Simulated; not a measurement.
# Ge (Fd-3m, 2 atoms in the cell): optical mode 3, moving along [-110] against strain, fitted and tested on a withheld row

System: Ge (Fd-3m, 2 atoms in the cell), 2 Ge in the cell. From the study “Ge (Fd-3m, 2 atoms in the cell) under uniaxial strain along [110]”.

Method: DFT PBEsol, scalar-relativistic, plane waves, PAW; PAW set soft_1. Settings shared by all rows: cutoff 420 eV, Gaussian occupations. At strain (%) -4, -3 and 4 the gap on the mesh is under 0.05 eV, where mesh and smearing no longer suit, so these members are left out. These are harmonic frequencies at zero temperature: anharmonic shifts, linewidths and thermal expansion are left out. The PAW files were made for PBE; the program adapts parts of them to the functional of the run, but their partial waves stay those of PBE, an approximation that was not tested in this session. Only the zone centre was solved, so an instability at another wavevector cannot show here. The k mesh is shifted off Γ, so the gap on the mesh misses a band edge that lies there.

Optical modes are counted from below at rest and tracked from member to member by their patterns, and modes that stay within 0.3 cm⁻¹ of each other stand once; labels, where given, are those at rest; members with a gap under 0.05 eV are left out; the edges not held and the atoms are relaxed in each cell; all runs use 12×12×12 k points and Gaussian smearing of 0.015 eV.

The table, with one value held back:

```csv
strain (%),"optical mode 3, moving along [-110] (cm⁻¹)"
-2,?
-1,288.91
0,288.59
1,288.22
2,287.80
3,287.32
```

**Question.** What optical mode 3, moving along [-110] should the row at strain = -2 % hold? Fit a suitable law to the other rows.

**Law.** A mode that keeps its pattern shifts smoothly with strain, linearly at first; a parabola holds the slope and its change. In symbols, ω = c0 + c1 x + c2 x², x in %, with optical mode 3, moving along [-110] in cm⁻¹.

**Fit.** Least squares on 5 rows gives c0 = 288.591, c1 = -0.34414 and c2 = -0.026429.

```csv
strain (%),computed,fit,computed − fit
-1,288.91,288.909,0.001
0,288.59,288.591,-0.001
1,288.22,288.220,0.000
2,287.80,287.797,0.003
3,287.32,287.321,-0.001
```

At zero strain the mode shifts by -0.344 cm⁻¹, or -0.119 %, for each percent of strain.

**Prediction.** At strain = -2 % the law predicts 289.174 cm⁻¹. The computed value is 289.26 cm⁻¹, 0.086 above the prediction (under 0.1 % of it). The row lies beyond the fitted rows, so this is an extrapolation. The miss is 55 times the rms residual of the fit, 0.002.

So the prediction fails: the law follows the fitted rows but not this one.

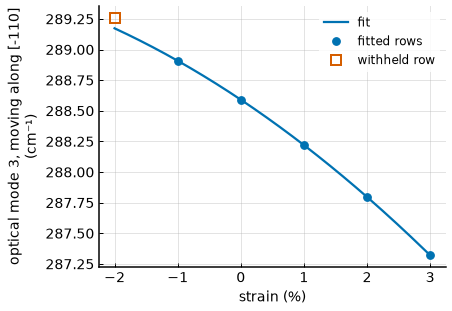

The rows, the fitted law and the withheld row.

Wall times in the study that this comes from, which may hold more runs than are used here (PBEsol, Ge, 2 atoms, cutoff 420 eV), all on 4 threads of Arm Neoverse V2, shared host:

| run | k-mesh | runs | wall time |
| --- | --- | --- | --- |
| cell relaxation | 14×14×14 | 1 | 4.3 s |
| cell relaxation | 12×12×12 | 6 | 5.4 to 17 s each |
| DFPT phonons | 12×12×12 | 6 | 16 to 42 s each |

[Logs are printed without paths, hosts, clocks, repeated set-up lines and the standing remarks that a program may print on its own settings, such as how far it seeks lower states.]

[Hosts, paths, dates, database ids (printed as entryN), source tags and the programs' standing remarks are cut or masked in the printed files.]
